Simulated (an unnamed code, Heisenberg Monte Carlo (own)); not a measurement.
**From J_ij to an ordering temperature, by hand: YCoC**

The couplings of YCoC come from one DFT run. What ordering temperature do they give in mean field, and can the program's values be reproduced by hand?

Calculated with the unnamed code; PBEsol; plane-wave spin-polarised DFT, collinear, PAW, exchange couplings from one run's states; PAW set soft_1.

In doubt: couplings from runs with rigid moments are approximate, which bears on exchange couplings and what follows from them.

### Step 1. The structure

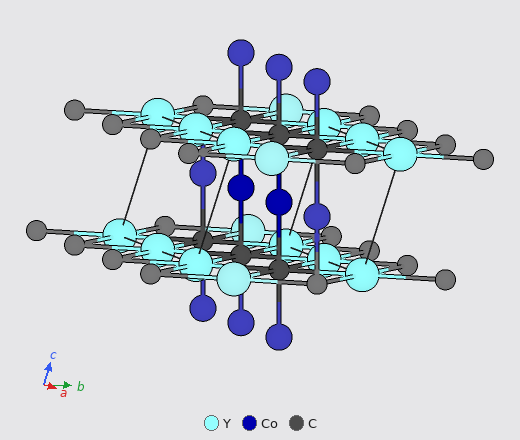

The starting structure, seen slightly off an axis (yttrium light teal, cobalt blue, carbon dark grey). Some periodic images of atoms are drawn too.

Structure file:

```cif
data_structure
_symmetry_space_group_name_H-M 'P4/mmm'
_symmetry_Int_Tables_number 123
_cell_length_a 3.5679
_cell_length_b 3.5679
_cell_length_c 3.6191
_cell_angle_alpha 90.000
_cell_angle_beta 90.000
_cell_angle_gamma 90.000
_cell_volume 46.07
loop_
_atom_site_label
_atom_site_type_symbol
_atom_site_symmetry_multiplicity
_atom_site_Wyckoff_symbol
_atom_site_fract_x
_atom_site_fract_y
_atom_site_fract_z
_atom_site_occupancy
Y1 Y 1 a 0.00000 0.00000 0.00000 1
Co1 Co 1 d 0.50000 0.50000 0.50000 1
C1 C 1 c 0.50000 0.50000 0.00000 1
```

### Step 2. The couplings

input.yaml

```yaml
crystal:
  lattice:
    - [7.135866, 0.0, 0.0]
    - [3.567933, 3.567933, 0.0]
    - [3.567933, 0.0, 3.619114]
  atoms:
    - { symbol: "Y", position: [0.0, 0.0, 0.0] }
    - { symbol: "Y", position: [0.5, 0.0, 0.0] }
    - { symbol: Co, position: [0.75, 0.5, 0.5], spin: 0.5 }
    - { symbol: Co, position: [0.25, 0.5, 0.5], spin: -0.5 }
    - { symbol: C, position: [0.0, 0.5, 0.0] }
    - { symbol: C, position: [0.5, 0.5, 0.0] }
magnetization:
  spin_polarized: true
kpoints:
  mp_grid: { grid: [6, 12, 12] }
  band_path:
    path:
      - [0.0, 0.0, 0.0]
      - [1.0, 0.5, 0.5]
      - [1.0, 0.5, 0.75]
      - [0.5, 0.0, 0.5]
      - [0.0, 0.0, 0.0]
      - [0.0, 0.0, 0.5]
      - [0.2570209315, 0.0, 0.6285104657]
    npoints: 11
hamiltonian:
  xc: pbesol
  pseudopotentials: { kind: paw, paw: { folder: soft_1 }, xc_functional: pbe }
scf:
  occupations: { method: fermi_dirac, width: 0.1 }
  lower_state_search: "off"
output:
  write_bands: true
  eigenstates:
    nscf_kmesh: { grid: [6, 12, 12] }
    top_band: c64
    exchange_couplings: { magnetic: [{ species: Co }] }
checkpoint:
  read: ground.run
```

Started as:

```console
$ dft run input.yaml --threads 4 --pin off --max-ram 8192MiB --backend cpu --events-out ev --progress --plain --runs-dir out
```

Numbers of over 12 decimals in the logs are rounded to 6 here.

What it wrote:

```text
[...]
k-point 0 ↑: bands = [... 28 lower, 11.2485, 11.3535, 11.6044, 11.6044, 11.7086, 12.5590, 12.9365, 13.5531, ... 3 higher]
  k-point 1 ↑: bands = [... 28 lower, 11.2463, 11.3572, 11.7091, 11.8814, 11.8814, 12.5481, 13.3614, 13.5166, ... 3 higher]
  k-point 2 ↑: bands = [... 28 lower, 11.2092, 11.3711, 11.7114, 12.4218, 12.4218, 12.4756, 13.4104, 14.1169, ... 3 higher]
  k-point 99 ↓: bands = [... 28 lower, 10.8403, 10.9641, 11.2327, 11.6101, 12.9216, 13.1142, 13.1555, 13.5609, ... 3 higher]
[key lines of the parts left out:]
SCF converged after 3 iterations
Magnetization: -0.0000 μB (32.0000 up, 32.0000 down)
Free energy (F): -18271.347569 eV
Fermi energy:    12.057661 eV
```

Run time: 5.9 min. Hardware: 4 threads of AMD EPYC 9R45, shared host; peak memory 2.9 GiB; 23 min of CPU time.

This run about the antiferromagnetic state, at constrained moments, gave the couplings below. The convention is E = −Σ J_ij e_i·e_j over ordered pairs of unit vectors, so every pair counts twice and J > 0 favours parallel moments. The Co atoms that carry the moments see the same couplings, so one of them stands for all; s is +1 for neighbours whose moment is parallel in this state and −1 for opposed ones.

```csv
distance (Å),neighbours z,s,J (meV)
3.57,4,-1,2.08
3.62,2,-1,-5.6
5.05,4,+1,-0.00108
5.08,8,+1,0.951
6.21,8,-1,-0.0656
7.14,4,+1,0.00148
7.24,2,+1,1.23
7.98,8,-1,-0.00748
8.00,8,-1,0.0357
8.07,8,-1,-0.265
8.76,16,+1,-0.0103
8.82,8,+1,-0.00081
10.09,4,+1,-0.00507
10.16,8,+1,0.0562
```

Shells beyond 10.16 Å are left out: from this cut on the running sum stays, over the next shells, within 2.5 % of the sum out to 11.8 Å, so closeness to the program's value is partly built in; the exercise shows the formula.

### Step 3. The molecular field

Replace the neighbours of one spin by their thermal mean, ⟨e_j⟩ = s_j m ẑ. Since each pair enters the energy twice, the spin feels E = −h e_z with h = 2 J₀ m and J₀ = Σ z s J. A classical unit vector in this field has m = L(h/k_BT), and the Langevin function starts as L(x) ≈ x/3. A solution with m ≠ 0 first appears where 2 J₀/(3 k_BT) = 1.

| distance (Å) | z × s × J | term (meV) | running J₀ (meV) | 2 J₀/3k_B (K) |
| --- | --- | --- | --- | --- |
| 3.57 | 4 × (-1) × (2.08) | -8.32 | -8.32 | -64.4 |
| 3.62 | 2 × (-1) × (-5.6) | 11.2 | 2.88 | 22.3 |
| 5.05 | 4 × (+1) × (-0.00108) | -0.00432 | 2.88 | 22.2 |
| 5.08 | 8 × (+1) × (0.951) | 7.61 | 10.5 | 81.1 |
| 6.21 | 8 × (-1) × (-0.0656) | 0.525 | 11.0 | 85.2 |
| 7.14 | 4 × (+1) × (0.00148) | 0.00592 | 11.0 | 85.2 |
| 7.24 | 2 × (+1) × (1.23) | 2.46 | 13.5 | 104 |
| 7.98 | 8 × (-1) × (-0.00748) | 0.0598 | 13.5 | 105 |
| 8.00 | 8 × (-1) × (0.0357) | -0.286 | 13.2 | 103 |
| 8.07 | 8 × (-1) × (-0.265) | 2.12 | 15.4 | 119 |
| 8.76 | 16 × (+1) × (-0.0103) | -0.165 | 15.2 | 118 |
| 8.82 | 8 × (+1) × (-0.00081) | -0.00648 | 15.2 | 118 |
| 10.09 | 4 × (+1) × (-0.00507) | -0.0203 | 15.2 | 117 |
| 10.16 | 8 × (+1) × (0.0562) | 0.450 | 15.6 | 121 |

With k_B = 0.08617 meV/K: T = 2 × 15.63 / (3 × 0.08617) = 121 K. The program, summing all shells, gives 124 K.

### Step 4. A check against total energies

The energy of a collinear order is −Σ z s J a spin, with the signs s of that order. Summed by program over every pair out to 11.8 Å, against the free energies of self-consistent runs at a smearing of 0.1 eV (meV a magnetic atom, above «antiferro q=(1/2,1/2,1/2) +−»; q in fractions of the reciprocal vectors of the smallest cell):

| typed order | from the couplings | self-consistent | largest moment (μB) |
| --- | --- | --- | --- |
| antiferro q=(0,0,1/2) +− | 2.48 | 1.48 | 0.36 |

### Step 5. What came out

```yaml
j0_from_the_table: 15.6 meV
mean_field_temperature_by_hand: 121 K
mean_field_temperature_of_the_program: 124 K
```

What this shows: The table gives J₀ = 15.6 meV and a mean-field temperature of 121 K, 2.9 % from the program's value. Summed by distance, the neighbours at 3.62 Å support the order most, with 11.2 meV. The negative terms, 6 of 14, work against the order and lower J₀ by 8.80 meV together. The couplings miss the energies of the other orders by up to 68 %; leaving out the last 1 Å of pairs moves the sums by up to 0.245 meV. Fluctuations lower the estimate: 61.2 K by Tyablikov, 66.7 K by Monte Carlo (own code), smoothed heat-capacity peak and 72.5 K by its susceptibility peak, against 124 K in mean field.

To bear in mind: In sibling runs with other settings (the kind of rotation and strain; 1 of 5 at rigid moments) the mean-field temperature, where this order stays the lowest by its couplings, runs from 49.3 to 348 K. This exercise is set only for crystals whose listed pairs give the program's mean-field value within 4 %, so that agreement is no test of the method. Temperatures are for classical spins of fixed length. Moments collapsed or turned in other starts, so a Heisenberg model is a rough guide here. The cell is a computed entry of a database, at its computed volume; whether it is the phase that this substance takes at low temperature was not checked, so the results belong to this structure alone. The program's own search for lower states was off in the run that this rests on.

[Logs and program files are shortened in this print: banners, set-up blocks, solver, clock and traceback lines can be left out without a mark of their own.]

[Logs are printed without paths, hosts, clocks, repeated set-up lines and the standing remarks that a program may print on its own settings, such as how far it seeks lower states.]

[Hosts, paths, dates, database ids (printed as entryN), source tags and the programs' standing remarks are cut or masked in the printed files.]

[Where a cell is said to come from a database of computed structures, the database is the Materials Project.]
